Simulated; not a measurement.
SiH$_{3}$F: single-point calculation

- system: SiH$_{3}$F
- method: RKS wB97X-V/def2-TZVPPD

The geometry is one partner of a complex, in the basis of both. The input adds 3 ghost centres (basis functions without nuclei or electrons, not drawn) at the places of a partner molecule, so the energy is that in the basis of the pair. The geometry comes from this level: PBE0-D4/def2-TZVP.

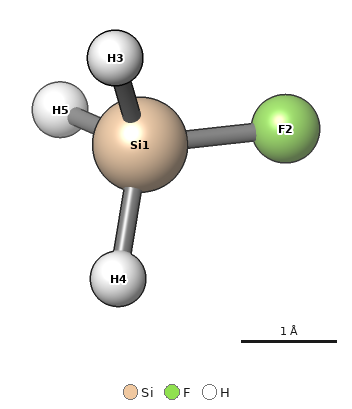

The input geometry (ball-and-stick view, seen at a tilt; atoms are numbered from 1 in the order of the input). Bond lengths as drawn: F–Si 1.60 Å and H–Si 1.48 Å.

Input
```yaml
crystal:
  periodic: [false, false, false]
  atoms:
    - {symbol: Si, position_ang: [-0.174542, -0.092075, -1.393804]}
    - {symbol: F, position_ang: [0.291227, 1.301758, -0.749533]}
    - {symbol: H, position_ang: [-1.386685, -0.561008, -0.685094]}
    - {symbol: H, position_ang: [0.931730, -1.067178, -1.269662]}
    - {symbol: H, position_ang: [-0.479565, 0.166368, -2.822259]}
basis:
  gaussian:
    orbitals: "def2-TZVPPD.json"
    ghost_atoms:
      - {symbol: Se, position_ang: [0.683345, -0.458303, 2.378117]}
      - {symbol: H, position_ang: [-0.709107, -0.170963, 2.739110]}
      - {symbol: H, position_ang: [0.843497, 0.881401, 1.803025]}
hamiltonian: {xc: {name: wB97X-V}}
```

Run on 4 threads of Arm Neoverse V1, 23 GiB of memory available, shared host.

Command:
```bash
dft run in.yaml --threads 4 --pin off --events-out ev --progress --plain --max-ram 9574MiB
```

Output
```
Functional definition: wB97X-V
  name "wB97X-V"
  cite "Mardirossian & Head-Gordon, Phys. Chem. Chem. Phys. 16, 9904 (2014) doi:10.1039/C3CP54374A"
  cite "Becke, J. Chem. Phys. 107, 8554 (1997) doi:10.1063/1.475007"
  cite "Vydrov & Van Voorhis, J. Chem. Phys. 133, 244103 (2010) doi:10.1063/1.3521275"
  parameter omega = 0.3/bohr
  parameter cx = 0.167
  parameter cx1 = 0.603
  parameter cx2 = 1.194
  parameter css0 = 0.556
  parameter css1 = -0.257
  parameter cos0 = 1.219
  parameter cos1 = -1.850
  parameter b = 6.0
  parameter c = 0.01
  exchange = spin_sum(e_x_unif_sr(omega)*poly(b97_u_x, 1 - cx, cx1, cx2)) + cx*exact_x_sr(omega) + exact_x_lr(omega)
  correlation = spin_sum(e_c_pw_same_spin*poly(b97_u_same, css0, css1))
      + integral(e_c_pw_opposite_spin*poly(b97_u_opposite, cos0, cos1)) + vv10(b, c)
1208 factors; their error is unknown
321 factors; integrals over basis functions are off by at most 3.7e-5 eV
mean field evaluation 1: about -10642.7042 eV, gradient 3.0e1 eV
mean field evaluation 2: about -10642.4516 eV, gradient 3.6e1 eV
mean field evaluation 4: about -10644.0782 eV, gradient 2.8e-1 eV
mean field evaluation 8: about -10644.0959 eV, gradient 2.8e-2 eV
mean field -10644.09586158 eV, -391.1633080858 hartree, gradient 2.1e-5 eV, S^2 0.000000; 0 other end points of the search recorded, 0 dependent functions left out
reference -10644.09585943 eV, -391.1633080067 hartree; 13, 13 occupied and 217, 217 virtual orbitals, 1208 factors
Total energy: -10644.09585943 eV, -391.1633080067 hartree
```

Results in brief

| quantity | value |
| --- | --- |
| outcome | converged |
| total energy | −10644.0959 eV |
| SCF solution under orbital rotations | stable |
| wall time | 4.5 s (CPU time 17 s) |
| peak memory | 0.53 GiB |
